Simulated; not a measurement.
## V_O-H2 (0) in a 72-atom cell of SnO2 (P4_2/mnm)

Aim: the structure, spin and electronic states of V_O-H2 in SnO2 (P4_2/mnm) with charge 0. The model is a cell of 72 host atoms with 1 O taken out and 2 H put in.

Calculated with an electronic-structure code; plane-wave PAW DFT, r2SCAN; relaxation and single points of a defect supercell.

## (1) Starting point

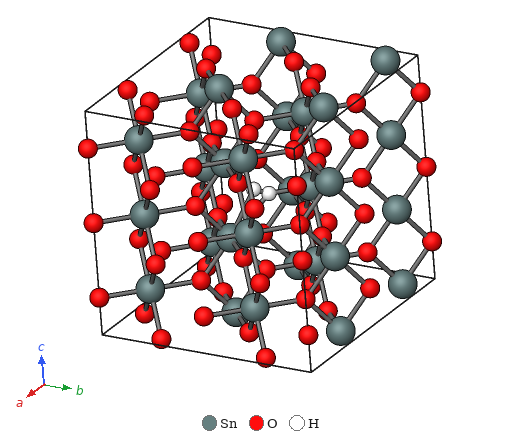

The cell as given, slightly off an axis (tin teal, oxygen red, hydrogen white). Bonds to atoms that aren't drawn are left out. Some periodic images of atoms are drawn too.

The cell holds 73 atoms: 24 Sn, 47 O and 2 H. Cell: a = 9.516 Å, b = 9.516 Å, c = 9.602 Å, α = 90.0°, β = 90.0°, γ = 90.0°. It derives from SnO2 (space group P4_2/mnm). Nearest the centre at fractional (0.403, 0.597, 0.500): H72 at 0.36 Å, H73 at 0.37 Å, Sn25 at 2.06 Å, Sn67 at 2.07 Å, Sn61 at 2.07 Å, O44 at 2.61 Å, O64 at 2.92 Å, O70 at 2.92 Å.

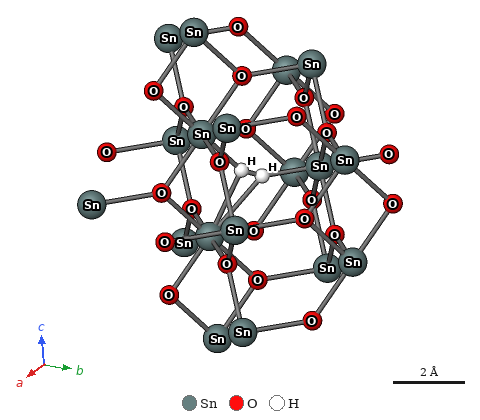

The atoms within 5 Å of the centre.

Screening for the image-charge correction: ε∞ = (4.60, 4.60, 4.91), ε0 = (13.48, 13.48, 10.42), from a response run on this crystal (DFPT, PBEsol) at that run's own cell.

The cell's shortest repeat is 9.5 Å.

## (2) Relaxation, r2SCAN

Random displacements of about 0.05 Å break the site symmetry at the start, so that the relaxation can reach a distorted minimum if there is one. Forces are taken at one point at (¼, ¼, ¼).

Contents of q0.relax/input.yaml:

```yaml
crystal:
  lattice:
    - [9.51550307, 0.0, 0.0]
    - [0.0, 9.51550307, 0.0]
    - [0.0, 0.0, 9.60204439]
  atoms:
    - { symbol: Sn, position: [0.25, 0.25, 0.16666667] }
    - { symbol: Sn, position: [0.0, 0.0, 0.0] }
    - { symbol: O, position: [0.09702862, 0.40297138, 0.16666667] }
    - { symbol: O, position: [0.40297138, 0.09702862, 0.16666667] }
    - { symbol: O, position: [0.15297138, 0.15297138, 0.0] }
    - { symbol: O, position: [0.34702862, 0.34702862, 0.0] }
    - { symbol: Sn, position: [0.25, 0.25, 0.5] }
    - { symbol: Sn, position: [0.0, 0.0, 0.33333333] }
    - { symbol: O, position: [0.09702862, 0.40297138, 0.5] }
    - { symbol: O, position: [0.40297138, 0.09702862, 0.5] }
    - { symbol: O, position: [0.15297138, 0.15297138, 0.33333333] }
    - { symbol: O, position: [0.34702862, 0.34702862, 0.33333333] }
    - { symbol: Sn, position: [0.25, 0.25, 0.83333333] }
    - { symbol: Sn, position: [0.0, 0.0, 0.66666667] }
    - { symbol: O, position: [0.09702862, 0.40297138, 0.83333333] }
    - { symbol: O, position: [0.40297138, 0.09702862, 0.83333333] }
    - { symbol: O, position: [0.15297138, 0.15297138, 0.66666667] }
    - { symbol: O, position: [0.34702862, 0.34702862, 0.66666667] }
    - { symbol: Sn, position: [0.25, 0.75, 0.16666667] }
    - { symbol: Sn, position: [0.0, 0.5, 0.0] }
    - { symbol: O, position: [0.09702862, 0.90297138, 0.16666667] }
    - { symbol: O, position: [0.40297138, 0.59702862, 0.16666667] }
    - { symbol: O, position: [0.15297138, 0.65297138, 0.0] }
    - { symbol: O, position: [0.34702862, 0.84702862, 0.0] }
    - { symbol: Sn, position: [0.25, 0.75, 0.5] }
    - { symbol: Sn, position: [0.0, 0.5, 0.33333333] }
    - { symbol: O, position: [0.09702862, 0.90297138, 0.5] }
    - { symbol: O, position: [0.15297138, 0.65297138, 0.33333333] }
    - { symbol: O, position: [0.34702862, 0.84702862, 0.33333333] }
    - { symbol: Sn, position: [0.25, 0.75, 0.83333333] }
    - { symbol: Sn, position: [0.0, 0.5, 0.66666667] }
    - { symbol: O, position: [0.09702862, 0.90297138, 0.83333333] }
    - { symbol: O, position: [0.40297138, 0.59702862, 0.83333333] }
    - { symbol: O, position: [0.15297138, 0.65297138, 0.66666667] }
    - { symbol: O, position: [0.34702862, 0.84702862, 0.66666667] }
    - { symbol: Sn, position: [0.75, 0.25, 0.16666667] }
    - { symbol: Sn, position: [0.5, 0.0, 0.0] }
    - { symbol: O, position: [0.59702862, 0.40297138, 0.16666667] }
    - { symbol: O, position: [0.90297138, 0.09702862, 0.16666667] }
    - { symbol: O, position: [0.65297138, 0.15297138, 0.0] }
    - { symbol: O, position: [0.84702862, 0.34702862, 0.0] }
    - { symbol: Sn, position: [0.75, 0.25, 0.5] }
    - { symbol: Sn, position: [0.5, 0.0, 0.33333333] }
    - { symbol: O, position: [0.59702862, 0.40297138, 0.5] }
    - { symbol: O, position: [0.90297138, 0.09702862, 0.5] }
    - { symbol: O, position: [0.65297138, 0.15297138, 0.33333333] }
    - { symbol: O, position: [0.84702862, 0.34702862, 0.33333333] }
    - { symbol: Sn, position: [0.75, 0.25, 0.83333333] }
    - { symbol: Sn, position: [0.5, 0.0, 0.66666667] }
    - { symbol: O, position: [0.59702862, 0.40297138, 0.83333333] }
    - { symbol: O, position: [0.90297138, 0.09702862, 0.83333333] }
    - { symbol: O, position: [0.65297138, 0.15297138, 0.66666667] }
    - { symbol: O, position: [0.84702862, 0.34702862, 0.66666667] }
    - { symbol: Sn, position: [0.75, 0.75, 0.16666667] }
    - { symbol: Sn, position: [0.5, 0.5, 0.0] }
    - { symbol: O, position: [0.59702862, 0.90297138, 0.16666667] }
    - { symbol: O, position: [0.90297138, 0.59702862, 0.16666667] }
    - { symbol: O, position: [0.65297138, 0.65297138, 0.0] }
    - { symbol: O, position: [0.84702862, 0.84702862, 0.0] }
    - { symbol: Sn, position: [0.75, 0.75, 0.5] }
    - { symbol: Sn, position: [0.5, 0.5, 0.33333333] }
    - { symbol: O, position: [0.59702862, 0.90297138, 0.5] }
    - { symbol: O, position: [0.90297138, 0.59702862, 0.5] }
    - { symbol: O, position: [0.65297138, 0.65297138, 0.33333333] }
    - { symbol: O, position: [0.84702862, 0.84702862, 0.33333333] }
    - { symbol: Sn, position: [0.75, 0.75, 0.83333333] }
    - { symbol: Sn, position: [0.5, 0.5, 0.66666667] }
    - { symbol: O, position: [0.59702862, 0.90297138, 0.83333333] }
    - { symbol: O, position: [0.90297138, 0.59702862, 0.83333333] }
    - { symbol: O, position: [0.65297138, 0.65297138, 0.66666667] }
    - { symbol: O, position: [0.84702862, 0.84702862, 0.66666667] }
    - { symbol: H, position: [0.376141, 0.623859, 0.5] }
    - { symbol: H, position: [0.420295, 0.579705, 0.529735] }
  host:
    repeats: [2, 2, 3]
    atoms:
      - { symbol: Sn, position: [0.5, 0.5, 0.5] }
      - { symbol: Sn, position: [0.0, 0.0, 0.0] }
      - { symbol: O, position: [0.19405723, 0.80594277, 0.5] }
      - { symbol: O, position: [0.80594277, 0.19405723, 0.5] }
      - { symbol: O, position: [0.30594277, 0.30594277, 0.0] }
      - { symbol: O, position: [0.69405723, 0.69405723, 0.0] }
basis:
  ecutwfc: 500
  xc_grid: 2
hamiltonian:
  xc: r2scan
  pseudopotentials: { kind: paw, paw: { folder: soft_1 } }
kpoints:
  mp_grid: { grid: [1, 1, 1], shift: [0.25, 0.25, 0.25] }
scf:
  occupations: { method: fixed }
  max_iter: 60
output:
  forces: true
  charged_corrections:
    epsilon: [4.6, 4.6, 4.91]
    static_epsilon: [13.48, 13.48, 10.42]
    defect_position: [0.402971, 0.597029, 0.5]
relax:
  f_tol: 0.02
  max_steps: 80
  random_displacement: { amplitude: 0.05, seed: 8331 }
checkpoint:
  write: "../q0.relax.run"
  compress: false
  write_wavefunctions: true
  write_every: 100000
```

The run is started by

```bash
> dft run input.yaml --threads 8 --pin off --max-ram 15073MiB --backend cpu --events-out ev --progress --plain --runs-dir out
```

Numbers of over 12 decimals in the logs are rounded to 6 here.

Output:

```text
[... repeated set-up lines and file paths are left out, and long positions are rounded to six places ...]
Engine: dft, aarch64-unknown-linux-gnu
Pseudopotentials: kind: paw
Pseudopotential: Sn, paw, valence charge 14, recommended cutoff 500 eV (meta_gga), soft_1/Sn.paw
Pseudopotential: O, paw, valence charge 6, recommended cutoff 500 eV (meta_gga), soft_1/O.paw
Pseudopotential: H, paw, valence charge 1, recommended cutoff 500 eV (meta_gga), soft_1/H.paw
Functional definition: r2SCAN
  parameter k0 = 0.174
  parameter k1 = 0.065
  parameter a1 = 4.9479
  exchange = r2scan_x(k0 = k0, k1 = k1, a1 = a1)
  correlation = r2scan_c
Crystal: 73 atoms, lattice volume = 869.415 Å³
Basis set: ecut = 500 eV, 22119 PW (Γ), exchange–correlation on 144×144×144 points (8 copies of the dense FFT grid, shifted against one another)
Bands: 383, of which v1, the nominal top of the filled ones, is band 310 counted from 1 (309 counted from 0)
Symmetry: 1 space group operations
k-points: 1
Non-local potential: Sn, projectors of the file, l = 0: 2, l = 1: 2, l = 2: 2, l = 3: 1
Non-local potential: O, projectors of the file, l = 0: 2, l = 1: 2, l = 2: 1
Non-local potential: H, projectors of the file, l = 0: 2, l = 1: 1
PAW form: soft (Blöchl's): semilocal exchange-correlation on the pseudo side does not see the compensation charge
PAW frozen core: Sn, regenerated for the run's functional (the file was generated under x = pbe(κ = 0.804, μ = 0.219515), c = pbe(β = 0.066725))
PAW frozen core: O, regenerated for the run's functional (the file was generated under x = pbe(κ = 0.804, μ = 0.219515), c = pbe(β = 0.066725))
PAW one-centre angular grid: Sn, 590 points (default); XC on 160 Gauss nodes
PAW one-centre angular grid: O, 302 points (default); XC on 160 Gauss nodes
PAW one-centre angular grid: H, 302 points (default); XC on 160 Gauss nodes
Initial density: superposition of atomic densities (chi_scale 0.1, normalization cell, long waves kept (reshape's long-wave potential 0.34 eV rms))
Initial wavefunctions: pseudopotential atomic-orbital guess
Functional: x = r2scan, c = r2scan; τ floored in thin density (d = 2e-4 eV/Å³)
SCF iter   1: F=—  HF=-171690.706157 eV  |F-HF|=—  |Δ(HF+E_count)|=         —  Δρ=8.47e-2  dr2=5.28e1  dr2_τ=6.00e0  ethr=3.10e-3  ⟨swp⟩=5.0  Hψ=1223  notcnv=0  defer=71
preconditioner: auto → Resta (q_TF=auto, 2.579 Å⁻¹)  ε∞=3.2  [insulator: Δε(μ)=1.336 eV  Ē_g=21.072 eV  n_scr=250 (ndim 8)  ℏωp=31.4 eV  f_vac=0.000  ε∞_Penn≈3.2]
SCF iter   2: F=—  HF=-171684.686264 eV  |F-HF|=—  |Δ(HF+E_count)|=    6.02e0  Δρ=4.18e-2  dr2=9.44e0  dr2_τ=7.34e-1  ethr=3.10e-3  ⟨swp⟩=3.0  Hψ=664  notcnv=0  defer=68
SCF iter   3: F=—  HF=-171685.781272 eV  |F-HF|=—  |Δ(HF+E_count)|=    1.10e0  Δρ=1.25e-2  dr2=1.38e0  dr2_τ=1.03e-1  ethr=1.52e-3  ⟨swp⟩=3.0  Hψ=617  notcnv=0  defer=71
SCF iter   4: F=—  HF=-171685.818044 eV  |F-HF|=—  |Δ(HF+E_count)|=   3.68e-2  Δρ=4.67e-3  dr2=1.94e-1  dr2_τ=1.37e-2  ethr=2.23e-4  ⟨swp⟩=2.0  Hψ=559  notcnv=0  defer=71
SCF iter   5: F=—  HF=-171685.832533 eV  |F-HF|=—  |Δ(HF+E_count)|=   1.45e-2  Δρ=1.96e-3  dr2=3.00e-2  dr2_τ=3.36e-3  ethr=3.12e-5  ⟨swp⟩=3.0  Hψ=513  notcnv=0  defer=71
SCF iter   6: F=—  HF=-171685.833477 eV  |F-HF|=—  |Δ(HF+E_count)|=   9.44e-4  Δρ=6.71e-4  dr2=3.40e-3  dr2_τ=3.56e-4  ethr=4.83e-6  ⟨swp⟩=2.0  Hψ=562  notcnv=0  defer=71
SCF iter   7: F=—  HF=-171685.835087 eV  |F-HF|=—  |Δ(HF+E_count)|=   1.61e-3  Δρ=2.01e-4  dr2=2.74e-4  dr2_τ=2.59e-5  ethr=5.48e-7  ⟨swp⟩=2.0  Hψ=464  notcnv=0  defer=71
SCF iter   8: F=—  HF=-171685.835164 eV  |F-HF|=—  |Δ(HF+E_count)|=   7.68e-5  Δρ=7.18e-5  dr2=4.61e-5  dr2_τ=4.19e-6  ethr=4.42e-8  ⟨swp⟩=2.0  Hψ=509  notcnv=0  defer=71
SCF iter   9: F=-171685.835161 eV  HF=-171685.835163 eV  |F-HF|=2.05e-6  |Δ(HF+E_count)|=   1.30e-6  Δρ=2.01e-5  dr2=4.87e-6  dr2_τ=2.56e-7  ethr=1.61e-9  ⟨swp⟩=5.0  Hψ=1188  notcnv=0
SCF 1 converged in 9 iterations: F = -171685.835161 eV  dr2 = 4.87e-6
  greatest PAW one-centre occupation: 0.995 electrons in one spin orbital (limit 2), on the Sn atom at site 42 (counted from 0), in its partial waves of l = 2
relax step   1: F+E_penalty+E_count = -171685.83516085 eV  Δ(F+E_penalty+E_count) = +0.000e0 eV  max|allowed force component| = 9.723e0 eV/Å  Δτ_max = 0.0000 Å  (9 SCF iters, dr2 threshold 1.00e-5 eV, accepted)
[... the SCF cycles and remarks between the steps are left out from here to the last step ...]
relax step   2: F+E_penalty+E_count = -171689.48664827 eV  Δ(F+E_penalty+E_count) = -3.651e0 eV  max|allowed force component| = 2.787e0 eV/Å  Δτ_max = 0.1947 Å  (7 SCF iters, dr2 threshold 1.00e-4 eV, accepted)
relax step   3: F+E_penalty+E_count = -171690.10917633 eV  Δ(F+E_penalty+E_count) = -6.225e-1 eV  max|allowed force component| = 1.745e0 eV/Å  Δτ_max = 0.2000 Å  (6 SCF iters, dr2 threshold 1.00e-4 eV, accepted)
relax step   4: F+E_penalty+E_count = -171690.29164752 eV  Δ(F+E_penalty+E_count) = -1.825e-1 eV  max|allowed force component| = 9.335e-1 eV/Å  Δτ_max = 0.1954 Å  (6 SCF iters, dr2 threshold 1.00e-4 eV, accepted)
relax step   5: F+E_penalty+E_count = -171690.46331889 eV  Δ(F+E_penalty+E_count) = -1.717e-1 eV  max|allowed force component| = 7.529e-1 eV/Å  Δτ_max = 0.2000 Å  (5 SCF iters, dr2 threshold 1.00e-4 eV, accepted)
relax step   6: F+E_penalty+E_count = -171690.62942457 eV  Δ(F+E_penalty+E_count) = -1.661e-1 eV  max|allowed force component| = 5.069e-1 eV/Å  Δτ_max = 0.1997 Å  (5 SCF iters, dr2 threshold 1.00e-4 eV, accepted)
relax step   7: F+E_penalty+E_count = -171690.69901943 eV  Δ(F+E_penalty+E_count) = -6.959e-2 eV  max|allowed force component| = 3.647e-1 eV/Å  Δτ_max = 0.2000 Å  (6 SCF iters, dr2 threshold 1.00e-4 eV, accepted)
relax step   8: F+E_penalty+E_count = -171690.77838009 eV  Δ(F+E_penalty+E_count) = -7.936e-2 eV  max|allowed force component| = 3.942e-1 eV/Å  Δτ_max = 0.1950 Å  (6 SCF iters, dr2 threshold 6.03e-5 eV, accepted)
relax step   9: F+E_penalty+E_count = -171690.87332627 eV  Δ(F+E_penalty+E_count) = -9.495e-2 eV  max|allowed force component| = 5.243e-1 eV/Å  Δτ_max = 0.2000 Å  (5 SCF iters, dr2 threshold 8.04e-5 eV, accepted)
relax step  10: F+E_penalty+E_count = -171691.06348392 eV  Δ(F+E_penalty+E_count) = -1.902e-1 eV  max|allowed force component| = 2.982e-1 eV/Å  Δτ_max = 0.2000 Å  (6 SCF iters, dr2 threshold 1.00e-4 eV, accepted)
relax step  11: F+E_penalty+E_count = -171691.15737686 eV  Δ(F+E_penalty+E_count) = -9.389e-2 eV  max|allowed force component| = 9.488e-2 eV/Å  Δτ_max = 0.1614 Å  (7 SCF iters, dr2 threshold 2.88e-5 eV, accepted)
relax step  12: F+E_penalty+E_count = -171691.15773832 eV  Δ(F+E_penalty+E_count) = -3.615e-4 eV  max|allowed force component| = 1.411e-1 eV/Å  Δτ_max = 0.0492 Å  (6 SCF iters, dr2 threshold 9.12e-7 eV, accepted)
relax step  13: F+E_penalty+E_count = -171691.15927222 eV  Δ(F+E_penalty+E_count) = -1.534e-3 eV  max|allowed force component| = 8.621e-2 eV/Å  Δτ_max = 0.1278 Å  (7 SCF iters, dr2 threshold 2.02e-6 eV, accepted)
relax step  14: F+E_penalty+E_count = -171691.15834395 eV  Δ(F+E_penalty+E_count) = +9.283e-4 eV  max|allowed force component| = 7.961e-2 eV/Å  Δτ_max = 0.0784 Å  (6 SCF iters, dr2 threshold 2.78e-6 eV, rejected (line search))
SCF iter   1: F=—  HF=-171691.159216 eV  |F-HF|=—  |Δ(HF+E_count)|=         —  Δρ=1.64e-3  dr2=1.35e-2  dr2_τ=4.41e-2  ethr=2.14e-5  ⟨swp⟩=5.0  Hψ=734  notcnv=0  defer=71
SCF iter   2: F=—  HF=-171691.160923 eV  |F-HF|=—  |Δ(HF+E_count)|=   1.71e-3  Δρ=8.92e-4  dr2=4.21e-3  dr2_τ=1.02e-4  ethr=2.17e-6  ⟨swp⟩=3.0  Hψ=693  notcnv=0  defer=71
SCF iter   3: F=—  HF=-171691.160729 eV  |F-HF|=—  |Δ(HF+E_count)|=   1.95e-4  Δρ=2.20e-4  dr2=3.24e-4  dr2_τ=4.68e-5  ethr=6.79e-7  ⟨swp⟩=2.0  Hψ=594  notcnv=0  defer=71
SCF iter   4: F=—  HF=-171691.160725 eV  |F-HF|=—  |Δ(HF+E_count)|=   3.82e-6  Δρ=8.60e-5  dr2=4.52e-5  dr2_τ=6.33e-6  ethr=5.23e-8  ⟨swp⟩=2.0  Hψ=505  notcnv=0  defer=67
SCF iter   5: F=—  HF=-171691.161821 eV  |F-HF|=—  |Δ(HF+E_count)|=   1.10e-3  Δρ=2.49e-5  dr2=3.64e-6  dr2_τ=3.61e-7  ethr=7.28e-9  ⟨swp⟩=2.0  Hψ=500  notcnv=0  defer=67
SCF iter   6: F=—  HF=-171691.161824 eV  |F-HF|=—  |Δ(HF+E_count)|=   3.08e-6  Δρ=1.26e-5  dr2=1.04e-6  dr2_τ=1.08e-7  ethr=5.86e-10  ⟨swp⟩=2.0  Hψ=592  notcnv=0  defer=67
SCF iter   7: F=-171691.161824 eV  HF=-171691.161824 eV  |F-HF|=2.82e-8  |Δ(HF+E_count)|=   1.01e-7  Δρ=3.82e-6  dr2=9.98e-8  dr2_τ=1.02e-8  ethr=1.61e-11  ⟨swp⟩=3.0  Hψ=1392  notcnv=0
SCF 15 converged in 7 iterations: F = -171691.161824 eV  dr2 = 9.98e-8
relax step  15: F+E_penalty+E_count = -171691.16182414 eV  Δ(F+E_penalty+E_count) = -2.552e-3 eV  max|allowed force component| = 9.029e-3 eV/Å  Δτ_max = 0.0345 Å  (7 SCF iters, accepted)
NSCF: frozen V_eff on 1 k-points
the band table was solved once a step of the walk had ended and its energy, with any forces and stress, was formed, with the checks that follow a solve (1650 applications of the Hamiltonian). They found nothing against the state; [...]
iter 1 solved again at ethr=1.62e-11 eV; its pass at ethr=3.10e-3 eV (dr2=1.00e-7 eV) is discarded
SCF iter   1: F=—  HF=-171691.161824 eV  |F-HF|=—  |Δ(HF+E_count)|=         —  Δρ=3.83e-6  dr2=1.00e-7  dr2_τ=1.03e-8  ethr=1.62e-11  ⟨swp⟩=1.0  Hψ=1065  notcnv=0
SCF iter   2: F=-171691.161824 eV  HF=-171691.161824 eV  |F-HF|=2.36e-8  |Δ(HF+E_count)|=   3.42e-8  Δρ=1.98e-6  dr2=2.80e-8  dr2_τ=2.13e-9  ethr=1.61e-11  ⟨swp⟩=2.0  Hψ=1172  notcnv=0
SCF 16 converged in 2 iterations: F = -171691.161824 eV  dr2 = 2.80e-8
NSCF: frozen V_eff on 1 k-points
the band table was solved once a step of the walk had ended and its energy, with any forces and stress, was formed, with the checks that follow a solve (1222 applications of the Hamiltonian). They found nothing against the state; [...]
SCF converged after 2 iterations
Free energy (F): -171691.161824 eV
Harris-Foulkes:  -171691.161824 eV  (|F-HF|=2.36e-8)
Internal energy: -171691.161824 eV  (E = F + TS)
E sigma→0 (E₀):  -171691.161824 eV
Fermi energy:    9.603925 eV
--- Per-component energies (eV) ---
  E_band       = -1957.266817
  E_kinetic    = 12119.874028
  E_local      = -38349.098584  (includes V_loc(G=0)·N_el)
  E_nonlocal   = 5925.632142
  E_hartree    = 17530.184885
  E_xc         = -6104.050376
  E_vxc        = -6836.520615  (∫ρ·V_xc dr)
  E_paw        = -113358.343459  (= ΣΔE_a)
  E_vpaw       = -10305.503989  (= ΣTr[D̂ρ^β])
  E_aug_tail   = 0.014442  (compensation charges beyond the density's cutoff)
  E_vtau       = 427.964843  (kinetic-family band-sum trace: ∫τ·v_τ [+ j·A + Jᵃ·Aᵃ] dr)
  E_ewald      = -49471.521377
  E_core_change = 16.146476  (= ΣΔE_core)
  E_smearing   = -0.000000  (= −TS)
  E_closure    = 0.000000  (closes the sum)
  Σ components = -171691.161824   (vs F -171691.161824, Δ=0.00e0)
--- Forces (eV/Å), atoms counted from 1 ---
  atom   1  Sn     0.00051531     0.00166762     0.00125287
  atom   2  Sn     0.00007709     0.00046127    -0.00019229
  [... 22 atoms left out ...]
  atom  25  Sn    -0.00587644     0.00697398    -0.00112116
  [... 8 atoms left out ...]
  atom  34  O     -0.00604360    -0.00202425     0.00103239
  atom  35  O     -0.00004359     0.00039040     0.00458041
  [... 8 atoms left out ...]
  atom  44  O      0.00179973    -0.00217860    -0.00015640
  [... 16 atoms left out ...]
  atom  61  Sn     0.00413955    -0.00305450     0.00474121
  [... 2 atoms left out ...]
  atom  64  O      0.00080155     0.00072063     0.00095877
  [... 2 atoms left out ...]
  atom  67  Sn     0.00304231    -0.00354534    -0.00255944
  [... 2 atoms left out ...]
  atom  70  O     -0.00095175    -0.00225897     0.00232114
  [... 1 atom left out ...]
  atom  72  H      0.00767684     0.00106868     0.00272086
  atom  73  H     -0.00214466    -0.00907979    -0.00157789
  max |Σ_I F_I| component: 1.66e-3 eV/Å
--- Band table (eV) ---
  k-point 0: bands = ["-12.7909", "-12.7677", "-12.7379", "-12.7146", [... 375 left out ...] "20.8158", "20.8505", "20.9759", "21.0250"]
--- Relaxed structure (15 steps of the walk, 14 accepted, 0 SCFs on fresh bases) ---
  F+E_penalty+E_count = -171691.16182414 eV   max|allowed force component| = 9.029e-3 eV/Å
  atoms:
    - { symbol: Sn, position: [0.249915, 0.246438, 0.166313] }
    - { symbol: Sn, position: [0.001869, -0.002465, 0.000278] }
    [... 22 atoms left out ...]
    - { symbol: Sn, position: [0.245137, 0.754266, 0.500281] }
    [... 8 atoms left out ...]
    - { symbol: O, position: [0.153591, 0.652231, 0.665244] }
    - { symbol: O, position: [0.343897, 0.849816, 0.666296] }
    [... 8 atoms left out ...]
    - { symbol: O, position: [0.592632, 0.406764, 0.500279] }
    [... 16 atoms left out ...]
    - { symbol: Sn, position: [0.499726, 0.497804, 0.326799] }
    [... 2 atoms left out ...]
    - { symbol: O, position: [0.655661, 0.651304, 0.334196] }
    [... 2 atoms left out ...]
    - { symbol: Sn, position: [0.501601, 0.499692, 0.673746] }
    [... 2 atoms left out ...]
    - { symbol: O, position: [0.661041, 0.649962, 0.668853] }
    [... 1 atom left out ...]
    - { symbol: H, position: [0.379198, 0.599135, 0.411935] }
    - { symbol: H, position: [0.400389, 0.620317, 0.588591] }
```

Elapsed: 3.2 min, on 8 threads of Arm Neoverse V2, shared host; peak memory 2.8 GiB; 24 min of CPU time.

(Part 1 of 2 ends here.)

[Logs are printed without paths, hosts, clocks, repeated set-up lines and the standing remarks that a program may print on its own settings, such as how far it seeks lower states.]

[Hosts, paths, dates, database ids (printed as entryN), source tags and the programs' standing remarks are cut or masked in the printed files.]

[A defect's name tells the site on which it was built; relaxed atoms can leave that site.]

[For some hosts the program warned that the k-mesh of the response run may be too coarse for force constants and the static dielectric constant; such warnings are not shown here.]
